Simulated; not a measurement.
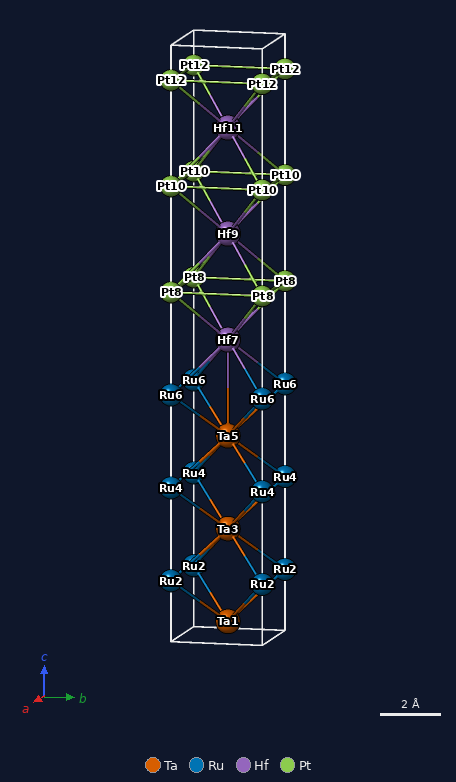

*The input geometry (ball-and-stick view of the cell of the calculation, seen slightly off an axis; atoms are numbered from 1 in the order of the input). An atom can appear more than once, as a periodic image.*

## HfTaRuPt: geometry relaxation (part 1 of 3)

- system: HfTaRuPt (interface cell, 12 atoms in the cell)
- method: DFT PBE, scalar-relativistic, plane waves, PAW, no spin polarisation

The structure derives from an entry of the Crystallography Open Database. It belongs to a series of runs on one base structure; here: coherent stack. Figures and captions count atoms from 1; the log counts them from 0 in places.

The input:
```yaml
crystal:
  lattice:
    - [3.1736664298, 0.0, 0.0]
    - [0.0, 3.1736664298, 0.0]
    - [0.0, 0.0, 20.3995930532]
  atoms:
    - { symbol: Ta, position: [0.5, 0.5, 0.0245102929] }
    - { symbol: Ru, position: [0.0, 0.0, 0.1022977865] }
    - { symbol: Ta, position: [0.5, 0.5, 0.1800852801] }
    - { symbol: Ru, position: [0.0, 0.0, 0.2578727738] }
    - { symbol: Ta, position: [0.5, 0.5, 0.3356602674] }
    - { symbol: Ru, position: [0.0, 0.0, 0.4134477611] }
    - { symbol: Hf, position: [0.5, 0.5, 0.4967810944] }
    - { symbol: Pt, position: [0.0, 0.0, 0.5856602674] }
    - { symbol: Hf, position: [0.5, 0.5, 0.6745394404] }
    - { symbol: Pt, position: [0.0, 0.0, 0.7634186135] }
    - { symbol: Hf, position: [0.5, 0.5, 0.8522977865] }
    - { symbol: Pt, position: [0.0, 0.0, 0.9411769595] }
basis:
  ecutwfc: 420
kpoints:
  mp_grid: { grid: [11, 11, 2] }
hamiltonian:
  xc: pbe
scf:
  occupations: { method: gaussian, width: 0.1 }
output:
  forces: true
  stress: true
  eigenvalues: true
  populations: true
  write_density: true
  write_potential: true
  elf: true
  volumetric_format: npy
relax:
  adjacent_minimum: "off"
  f_tol: 0.02
  max_steps: 70
  cell: { fix: [a, b, gamma], stress_tol: 0.15 }
```

Launch command:
```bash
dft run input.yaml --threads 2 --pin off --max-ram 5120MiB --backend cpu --events-out ev --progress --plain --runs-dir out
```

Output:
```
Engine: dft, x86_64-unknown-linux-gnu
Pseudopotentials: kind: paw
Pseudopotential: Ta, paw, valence charge 13, recommended cutoff 420 eV (normal), Ta.paw
Pseudopotential: Ru, paw, valence charge 16, recommended cutoff 420 eV (normal), Ru.paw
Pseudopotential: Hf, paw, valence charge 26, recommended cutoff 420 eV (normal), Hf.paw
Pseudopotential: Pt, paw, valence charge 18, recommended cutoff 420 eV (normal), Pt.paw
Functional definition: PBE
  parameter kappa = 0.804
  parameter beta = 0.06672455060314922
  exchange = pbe_x(kappa = kappa, mu = beta*pi^2/3)
  correlation = pbe_c(beta = beta)
Crystal: 12 atoms, lattice volume = 205.468 Å³
Basis set: ecut = 420 eV, 4037 PW (Γ), exchange–correlation on 48×48×288 points (8 copies of the dense FFT grid, shifted against one another)
Bands: 132, of which v1, the nominal top of the filled ones, is band 110 counted from 1 (109 counted from 0)
Symmetry: 8 space group operations
Space group: P4mm (ITA 99), of the structure as read, at distance tolerance 5.9e-5 Å
k-points: 42 of 242
Non-local potential: Ta, projectors of the file, l = 0: 3, l = 1: 2, l = 2: 2, l = 3: 1
Non-local potential: Ru, projectors of the file, l = 0: 3, l = 1: 2, l = 2: 2, l = 3: 1
Non-local potential: Hf, projectors of the file, l = 0: 3, l = 1: 2, l = 2: 2, l = 3: 3
Non-local potential: Pt, projectors of the file, l = 0: 3, l = 1: 2, l = 2: 2, l = 3: 1
PAW form: soft (Blöchl's): semilocal exchange-correlation on the pseudo side does not see the compensation charge
PAW one-centre angular grid: Ta, 590 points (default); XC on 64 Gauss nodes
PAW one-centre angular grid: Ru, 590 points (default); XC on 64 Gauss nodes
PAW one-centre angular grid: Hf, 590 points (default); XC on 64 Gauss nodes
PAW one-centre angular grid: Pt, 590 points (default); XC on 64 Gauss nodes
Initial density: superposition of atomic densities (neutral atoms: chi_scale 0, normalization atom), corrected by the library's trained network
Initial wavefunctions: pseudopotential atomic-orbital guess
Functional: x = pbe(κ = 0.804, μ = 0.2195149727645171), c = pbe(β = 0.06672455060314922)
SCF iter   1: F=—  HF=-132173.463910 eV  |F-HF|=—  |Δ(HF+E_count)|=         —  Δρ=2.07e-2  dr2=3.40e1  ethr=1.77e-3  ⟨swp⟩=5.0  Hψ=16876  notcnv=0  defer=13
preconditioner: auto → Kerker (q_TF=auto, 2.757 Å⁻¹)  [metal: Δε(μ)=0.003 eV  Ē_g=8.545 eV  σ=0.100 eV  W_gap=0.02  n_scr=68 (ndim 8)  ℏωp=28.7 eV  f_vac=0.000  D(μ)=9.48/eV (n_scr^D=90)]
SCF iter   2: F=—  HF=-132173.236217 eV  |F-HF|=—  |Δ(HF+E_count)|=   2.28e-1  Δρ=9.94e-3  dr2=1.21e1  ethr=1.77e-3  ⟨swp⟩=1.0  Hψ=6384  notcnv=0  defer=16
SCF iter   3: F=—  HF=-132173.124449 eV  |F-HF|=—  |Δ(HF+E_count)|=   1.12e-1  Δρ=4.97e-3  dr2=7.43e-2  ethr=1.77e-3  ⟨swp⟩=1.4  Hψ=5202  notcnv=0  defer=17
SCF iter   4: F=—  HF=-132173.119449 eV  |F-HF|=—  |Δ(HF+E_count)|=   5.00e-3  Δρ=1.44e-3  dr2=2.75e-2  ethr=3.39e-5  ⟨swp⟩=2.0  Hψ=9047  notcnv=0  defer=94
SCF iter   5: F=—  HF=-132173.115557 eV  |F-HF|=—  |Δ(HF+E_count)|=   3.89e-3  Δρ=9.94e-4  dr2=3.60e-2  ethr=1.26e-5  ⟨swp⟩=2.0  Hψ=7890  notcnv=0  defer=94
SCF iter   6: F=—  HF=-132173.114944 eV  |F-HF|=—  |Δ(HF+E_count)|=   6.13e-4  Δρ=3.75e-4  dr2=1.38e-3  ethr=1.26e-5  ⟨swp⟩=1.0  Hψ=5088  notcnv=0  defer=98
SCF iter   7: F=—  HF=-132173.114843 eV  |F-HF|=—  |Δ(HF+E_count)|=   1.01e-4  Δρ=1.38e-4  dr2=2.73e-4  ethr=6.32e-7  ⟨swp⟩=1.2  Hψ=5109  notcnv=0  defer=98
SCF iter   8: F=—  HF=-132173.114831 eV  |F-HF|=—  |Δ(HF+E_count)|=   1.26e-5  Δρ=4.37e-5  dr2=1.26e-5  ethr=1.25e-7  ⟨swp⟩=2.0  Hψ=6242  notcnv=0  defer=98
SCF iter   9: F=—  HF=-132173.115134 eV  |F-HF|=—  |Δ(HF+E_count)|=   3.03e-4  Δρ=2.78e-5  dr2=1.12e-5  ethr=5.77e-9  ⟨swp⟩=2.0  Hψ=9290  notcnv=0  defer=139
SCF iter  10: F=—  HF=-132173.115133 eV  |F-HF|=—  |Δ(HF+E_count)|=   2.66e-7  Δρ=6.96e-6  dr2=3.77e-7  ethr=5.12e-9  ⟨swp⟩=1.0  Hψ=5052  notcnv=0  defer=139
SCF iter  11: F=-132173.115133 eV  HF=-132173.115133 eV  |F-HF|=4.10e-8  |Δ(HF+E_count)|=   4.09e-8  Δρ=2.07e-6  dr2=4.13e-8  ethr=4.57e-11  ⟨swp⟩=12.5  Hψ=38309  notcnv=0
SCF 1 converged in 11 iterations: F = -132173.115133 eV  dr2 = 4.13e-8
  greatest PAW one-centre occupation: 1.000 electrons in one spin orbital (limit 2), on the Pt atom at site 11 (counted from 0), in its partial waves of l = 0
relax step   1: F+E_penalty+E_count = -132173.11513315 eV  Δ(F+E_penalty+E_count) = +0.000e0 eV  max|allowed force component| = 4.441e-1 eV/Å  Δτ_max = 0.0000 Å  P = +0.837 GPa  Ω = 205.468 Å³  fix = [a, b, gamma]  reactions: a +0.146, b +0.146 GPa  (11 SCF iters, dr2 threshold 1.00e-7 eV, accepted)
Crystal: 12 atoms, lattice volume = 210.827 Å³
Basis set: ecut = 420 eV, 4117 PW (Γ), exchange–correlation on 48×48×288 points (8 copies of the dense FFT grid, shifted against one another)
Initial density: handed on by an earlier stage of this run
Initial wavefunctions: those handed on with the density
SCF iter   1: F=—  HF=-132173.598124 eV  |F-HF|=—  |Δ(HF+E_count)|=         —  Δρ=2.27e-2  dr2=3.48e1  ethr=3.10e-3  ⟨swp⟩=6.7  Hψ=19351  notcnv=0  defer=9
preconditioner: auto → Kerker (q_TF=auto, 2.746 Å⁻¹)  [metal: Δε(μ)=0.005 eV  Ē_g=8.474 eV  σ=0.100 eV  W_gap=0.03  n_scr=70 (ndim 8)  ℏωp=28.4 eV  f_vac=0.000  D(μ)=8.87/eV (n_scr^D=70)]
SCF iter   2: F=—  HF=-132173.299632 eV  |F-HF|=—  |Δ(HF+E_count)|=   2.98e-1  Δρ=1.20e-2  dr2=1.31e1  ethr=3.10e-3  ⟨swp⟩=1.2  Hψ=6397  notcnv=0  defer=108
SCF iter   3: F=—  HF=-132173.134600 eV  |F-HF|=—  |Δ(HF+E_count)|=   1.65e-1  Δρ=4.41e-3  dr2=1.11e-1  ethr=3.10e-3  ⟨swp⟩=2.3  Hψ=5725  notcnv=0  defer=129
SCF iter   4: F=—  HF=-132173.128745 eV  |F-HF|=—  |Δ(HF+E_count)|=   5.86e-3  Δρ=1.72e-3  dr2=3.69e-2  ethr=5.09e-5  ⟨swp⟩=2.0  Hψ=9508  notcnv=0  defer=472
SCF iter   5: F=—  HF=-132173.122940 eV  |F-HF|=—  |Δ(HF+E_count)|=   5.80e-3  Δρ=8.19e-4  dr2=2.25e-2  ethr=1.68e-5  ⟨swp⟩=2.0  Hψ=8592  notcnv=0  defer=472
SCF iter   6: F=—  HF=-132173.121590 eV  |F-HF|=—  |Δ(HF+E_count)|=   1.35e-3  Δρ=3.91e-4  dr2=1.65e-3  ethr=1.03e-5  ⟨swp⟩=2.0  Hψ=5633  notcnv=0  defer=472
SCF iter   7: F=—  HF=-132173.121459 eV  |F-HF|=—  |Δ(HF+E_count)|=   1.31e-4  Δρ=9.77e-5  dr2=7.32e-5  ethr=7.53e-7  ⟨swp⟩=1.6  Hψ=5364  notcnv=0  defer=472
SCF iter   8: F=—  HF=-132173.121839 eV  |F-HF|=—  |Δ(HF+E_count)|=   3.80e-4  Δρ=4.51e-5  dr2=8.81e-6  ethr=3.34e-8  ⟨swp⟩=2.0  Hψ=9235  notcnv=0  defer=472
SCF iter   9: F=—  HF=-132173.121834 eV  |F-HF|=—  |Δ(HF+E_count)|=   4.77e-6  Δρ=2.16e-5  dr2=3.82e-6  ethr=5.48e-10  ⟨swp⟩=15.9  Hψ=53927  notcnv=0
SCF iter  10: F=-132173.121833 eV  HF=-132173.121834 eV  |F-HF|=5.90e-7  |Δ(HF+E_count)|=   5.22e-7  Δρ=9.07e-6  dr2=6.87e-7  ethr=5.48e-10  ⟨swp⟩=7.2  Hψ=39345  notcnv=0
SCF 2 converged in 10 iterations: F = -132173.121833 eV  dr2 = 6.87e-7
  greatest PAW one-centre occupation: 1.000 electrons in one spin orbital (limit 2), on the Pt atom at site 9 (counted from 0), in its partial waves of l = 0
relax step   2: F+E_penalty+E_count = -132173.12183305 eV  Δ(F+E_penalty+E_count) = -6.700e-3 eV  max|allowed force component| = 4.431e-1 eV/Å  Δτ_max = 0.1043 Å  P = -4.454 GPa  Ω = 210.827 Å³  energy of the carried Pulay correction = -2.189e-3 eV  fix = [a, b, gamma]  reactions: a -4.842, b -4.842 GPa  (10 SCF iters, dr2 threshold 1.20e-6 eV, accepted)
Crystal: 12 atoms, lattice volume = 208.012 Å³
Basis set: ecut = 420 eV, 4085 PW (Γ), exchange–correlation on 48×48×288 points (8 copies of the dense FFT grid, shifted against one another)
iter 1 solved again at ethr=8.95e-4 eV; its pass at ethr=3.10e-3 eV (dr2=1.96e0 eV) is discarded
SCF iter   1: F=—  HF=-132173.236244 eV  |F-HF|=—  |Δ(HF+E_count)|=         —  Δρ=7.58e-3  dr2=1.97e0  ethr=8.95e-4  ⟨swp⟩=1.3  Hψ=23002  notcnv=0
preconditioner: auto → Kerker (q_TF=auto, 2.752 Å⁻¹)  [metal: Δε(μ)=0.010 eV  Ē_g=8.391 eV  σ=0.100 eV  W_gap=0.06  n_scr=70 (ndim 8)  ℏωp=28.6 eV  f_vac=0.000  D(μ)=11.81/eV (n_scr^D=132)]
SCF iter   2: F=—  HF=-132173.203780 eV  |F-HF|=—  |Δ(HF+E_count)|=   3.25e-2  Δρ=4.12e-3  dr2=7.99e-1  ethr=8.95e-4  ⟨swp⟩=1.7  Hψ=5638  notcnv=0
SCF iter   3: F=—  HF=-132173.183581 eV  |F-HF|=—  |Δ(HF+E_count)|=   2.02e-2  Δρ=9.35e-4  dr2=2.31e-2  ethr=3.65e-4  ⟨swp⟩=2.4  Hψ=6282  notcnv=0  defer=2
SCF iter   4: F=—  HF=-132173.182908 eV  |F-HF|=—  |Δ(HF+E_count)|=   6.73e-4  Δρ=6.31e-4  dr2=2.16e-3  ethr=1.06e-5  ⟨swp⟩=2.0  Hψ=7976  notcnv=0  defer=1
SCF iter   5: F=—  HF=-132173.181862 eV  |F-HF|=—  |Δ(HF+E_count)|=   1.05e-3  Δρ=2.59e-4  dr2=6.06e-4  ethr=9.87e-7  ⟨swp⟩=2.0  Hψ=9687  notcnv=0  defer=1
SCF iter   6: F=—  HF=-132173.182119 eV  |F-HF|=—  |Δ(HF+E_count)|=   2.57e-4  Δρ=6.52e-5  dr2=1.48e-5  ethr=2.77e-7  ⟨swp⟩=2.0  Hψ=6961  notcnv=0  defer=1
SCF iter   7: F=-132173.182116 eV  HF=-132173.182117 eV  |F-HF|=9.68e-7  |Δ(HF+E_count)|=   1.81e-6  Δρ=1.89e-5  dr2=8.90e-7  ethr=5.48e-10  ⟨swp⟩=9.3  Hψ=45832  notcnv=0
SCF 3 converged in 7 iterations: F = -132173.182116 eV  dr2 = 8.90e-7
relax step   3: F+E_penalty+E_count = -132173.18211630 eV  Δ(F+E_penalty+E_count) = -6.028e-2 eV  max|allowed force component| = 1.699e-1 eV/Å  Δτ_max = 0.0477 Å  P = -1.718 GPa  Ω = 208.012 Å³  energy of the carried Pulay correction = -1.046e-3 eV  fix = [a, b, gamma]  reactions: a -2.504, b -2.504 GPa  (7 SCF iters, dr2 threshold 1.20e-6 eV, accepted)
Crystal: 12 atoms, lattice volume = 207.727 Å³
iter 1 solved again at ethr=1.70e-4 eV; its pass at ethr=3.10e-3 eV (dr2=3.73e-1 eV) is discarded
SCF iter   1: F=—  HF=-132173.194304 eV  |F-HF|=—  |Δ(HF+E_count)|=         —  Δρ=3.76e-3  dr2=3.70e-1  ethr=1.70e-4  ⟨swp⟩=1.1  Hψ=17419  notcnv=0
preconditioner: auto → Kerker (q_TF=auto, 2.752 Å⁻¹)  [metal: Δε(μ)=0.005 eV  Ē_g=8.416 eV  σ=0.100 eV  W_gap=0.03  n_scr=70 (ndim 8)  ℏωp=28.6 eV  f_vac=0.000  D(μ)=11.33/eV (n_scr^D=124)]
SCF iter   2: F=—  HF=-132173.188785 eV  |F-HF|=—  |Δ(HF+E_count)|=   5.52e-3  Δρ=1.93e-3  dr2=1.26e-1  ethr=1.69e-4  ⟨swp⟩=1.0  Hψ=5544  notcnv=0
SCF iter   3: F=—  HF=-132173.185997 eV  |F-HF|=—  |Δ(HF+E_count)|=   2.79e-3  Δρ=3.39e-4  dr2=2.52e-3  ethr=5.75e-5  ⟨swp⟩=1.0  Hψ=5544  notcnv=0
SCF iter   4: F=—  HF=-132173.185967 eV  |F-HF|=—  |Δ(HF+E_count)|=   3.01e-5  Δρ=1.17e-4  dr2=1.49e-4  ethr=1.15e-6  ⟨swp⟩=2.0  Hψ=5644  notcnv=0
SCF iter   5: F=—  HF=-132173.186291 eV  |F-HF|=—  |Δ(HF+E_count)|=   3.24e-4  Δρ=6.79e-5  dr2=4.18e-5  ethr=6.81e-8  ⟨swp⟩=2.1  Hψ=9063  notcnv=0
SCF iter   6: F=—  HF=-132173.186281 eV  |F-HF|=—  |Δ(HF+E_count)|=   9.34e-6  Δρ=3.00e-5  dr2=1.23e-5  ethr=1.91e-8  ⟨swp⟩=2.0  Hψ=6426  notcnv=0
SCF iter   7: F=-132173.186279 eV  HF=-132173.186280 eV  |F-HF|=7.22e-7  |Δ(HF+E_count)|=   1.25e-6  Δρ=8.21e-6  dr2=7.31e-7  ethr=5.48e-10  ⟨swp⟩=8.8  Hψ=40058  notcnv=0
SCF 4 converged in 7 iterations: F = -132173.186279 eV  dr2 = 7.31e-7
relax step   4: F+E_penalty+E_count = -132173.18627920 eV  Δ(F+E_penalty+E_count) = -4.163e-3 eV  max|allowed force component| = 7.915e-2 eV/Å  Δτ_max = 0.0191 Å  P = -1.429 GPa  Ω = 207.727 Å³  energy of the carried Pulay correction = -9.299e-4 eV  fix = [a, b, gamma]  reactions: a -2.212, b -2.212 GPa  (7 SCF iters, dr2 threshold 1.20e-6 eV, accepted)
Crystal: 12 atoms, lattice volume = 207.945 Å³
iter 1 solved again at ethr=2.22e-4 eV; its pass at ethr=3.10e-3 eV (dr2=4.86e-1 eV) is discarded
SCF iter   1: F=—  HF=-132173.194299 eV  |F-HF|=—  |Δ(HF+E_count)|=         —  Δρ=3.43e-3  dr2=4.88e-1  ethr=2.22e-4  ⟨swp⟩=1.3  Hψ=16990  notcnv=0
preconditioner: auto → Kerker (q_TF=auto, 2.752 Å⁻¹)  [metal: Δε(μ)=0.005 eV  Ē_g=8.410 eV  σ=0.100 eV  W_gap=0.03  n_scr=70 (ndim 8)  ℏωp=28.6 eV  f_vac=0.000  D(μ)=11.24/eV (n_scr^D=116)]
SCF iter   2: F=—  HF=-132173.189771 eV  |F-HF|=—  |Δ(HF+E_count)|=   4.53e-3  Δρ=1.67e-3  dr2=1.59e-1  ethr=2.22e-4  ⟨swp⟩=1.0  Hψ=5544  notcnv=0
SCF iter   3: F=—  HF=-132173.187653 eV  |F-HF|=—  |Δ(HF+E_count)|=   2.12e-3  Δρ=3.34e-4  dr2=2.81e-3  ethr=7.24e-5  ⟨swp⟩=1.0  Hψ=5544  notcnv=0
SCF iter   4: F=—  HF=-132173.187635 eV  |F-HF|=—  |Δ(HF+E_count)|=   1.75e-5  Δρ=1.99e-4  dr2=1.96e-4  ethr=1.29e-6  ⟨swp⟩=2.0  Hψ=7555  notcnv=0
SCF iter   5: F=—  HF=-132173.187887 eV  |F-HF|=—  |Δ(HF+E_count)|=   2.52e-4  Δρ=7.78e-5  dr2=6.49e-5  ethr=8.95e-8  ⟨swp⟩=2.0  Hψ=9534  notcnv=0
SCF iter   6: F=—  HF=-132173.187881 eV  |F-HF|=—  |Δ(HF+E_count)|=   6.40e-6  Δρ=2.23e-5  dr2=5.88e-6  ethr=2.97e-8  ⟨swp⟩=1.6  Hψ=5667  notcnv=0
SCF iter   7: F=—  HF=-132173.187880 eV  |F-HF|=—  |Δ(HF+E_count)|=   2.27e-7  Δρ=9.69e-6  dr2=7.74e-7  ethr=2.69e-9  ⟨swp⟩=2.0  Hψ=8834  notcnv=0
SCF iter   8: F=-132173.187880 eV  HF=-132173.187880 eV  |F-HF|=2.60e-7  |Δ(HF+E_count)|=   2.74e-7  Δρ=4.77e-6  dr2=2.56e-7  ethr=1.79e-10  ⟨swp⟩=9.5  Hψ=42520  notcnv=0
SCF 5 converged in 8 iterations: F = -132173.187880 eV  dr2 = 2.56e-7
relax step   5: F+E_penalty+E_count = -132173.18787996 eV  Δ(F+E_penalty+E_count) = -1.601e-3 eV  max|allowed force component| = 4.486e-2 eV/Å  Δτ_max = 0.0154 Å  P = -1.622 GPa  Ω = 207.945 Å³  energy of the carried Pulay correction = -1.019e-3 eV  fix = [a, b, gamma]  reactions: a -2.441, b -2.441 GPa  (8 SCF iters, dr2 threshold 3.92e-7 eV, accepted)
Crystal: 12 atoms, lattice volume = 207.952 Å³
iter 1 solved again at ethr=6.65e-5 eV; its pass at ethr=3.10e-3 eV (dr2=1.46e-1 eV) is discarded
SCF iter   1: F=—  HF=-132173.189903 eV  |F-HF|=—  |Δ(HF+E_count)|=         —  Δρ=1.67e-3  dr2=1.46e-1  ethr=6.65e-5  ⟨swp⟩=1.2  Hψ=16888  notcnv=0
preconditioner: auto → Kerker (q_TF=auto, 2.752 Å⁻¹)  [metal: Δε(μ)=0.008 eV  Ē_g=8.412 eV  σ=0.100 eV  W_gap=0.05  n_scr=70 (ndim 8)  ℏωp=28.6 eV  f_vac=0.000  D(μ)=11.32/eV (n_scr^D=116)]
SCF iter   2: F=—  HF=-132173.188599 eV  |F-HF|=—  |Δ(HF+E_count)|=   1.30e-3  Δρ=8.35e-4  dr2=4.83e-2  ethr=6.65e-5  ⟨swp⟩=1.0  Hψ=5544  notcnv=0
SCF iter   3: F=—  HF=-132173.187967 eV  |F-HF|=—  |Δ(HF+E_count)|=   6.32e-4  Δρ=1.70e-4  dr2=8.81e-4  ethr=2.21e-5  ⟨swp⟩=1.0  Hψ=5544  notcnv=0
SCF iter   4: F=—  HF=-132173.187965 eV  |F-HF|=—  |Δ(HF+E_count)|=   2.27e-6  Δρ=1.05e-4  dr2=6.83e-5  ethr=4.02e-7  ⟨swp⟩=2.0  Hψ=6208  notcnv=0
SCF iter   5: F=—  HF=-132173.188296 eV  |F-HF|=—  |Δ(HF+E_count)|=   3.31e-4  Δρ=4.20e-5  dr2=2.69e-5  ethr=3.12e-8  ⟨swp⟩=2.0  Hψ=9277  notcnv=0
SCF iter   6: F=—  HF=-132173.188294 eV  |F-HF|=—  |Δ(HF+E_count)|=   1.94e-6  Δρ=1.07e-5  dr2=1.70e-6  ethr=1.23e-8  ⟨swp⟩=1.1  Hψ=5555  notcnv=0
SCF iter   7: F=-132173.188293 eV  HF=-132173.188294 eV  |F-HF|=1.78e-7  |Δ(HF+E_count)|=   6.32e-8  Δρ=4.25e-6  dr2=8.55e-8  ethr=5.74e-11  ⟨swp⟩=8.0  Hψ=40279  notcnv=0
SCF 6 converged in 7 iterations: F = -132173.188293 eV  dr2 = 8.55e-8
relax step   6: F+E_penalty+E_count = -132173.18829333 eV  Δ(F+E_penalty+E_count) = -4.134e-4 eV  max|allowed force component| = 2.581e-2 eV/Å  Δτ_max = 0.0105 Å  P = -1.646 GPa  Ω = 207.952 Å³  energy of the carried Pulay correction = -1.022e-3 eV  fix = [a, b, gamma]  reactions: a -2.489, b -2.489 GPa  (7 SCF iters, dr2 threshold 1.26e-7 eV, accepted)
Crystal: 12 atoms, lattice volume = 208.047 Å³
iter 1 solved again at ethr=1.71e-4 eV; its pass at ethr=3.10e-3 eV (dr2=3.75e-1 eV) is discarded
```

A run of the PBE cell relaxation behind this (12 atoms in its input) needed 7.8 min (wall time) on 2 threads of Intel Xeon Platinum 8488C (Sapphire Rapids), with a peak memory of 1.3 GiB. The host was shared with other jobs. The program was a development build.
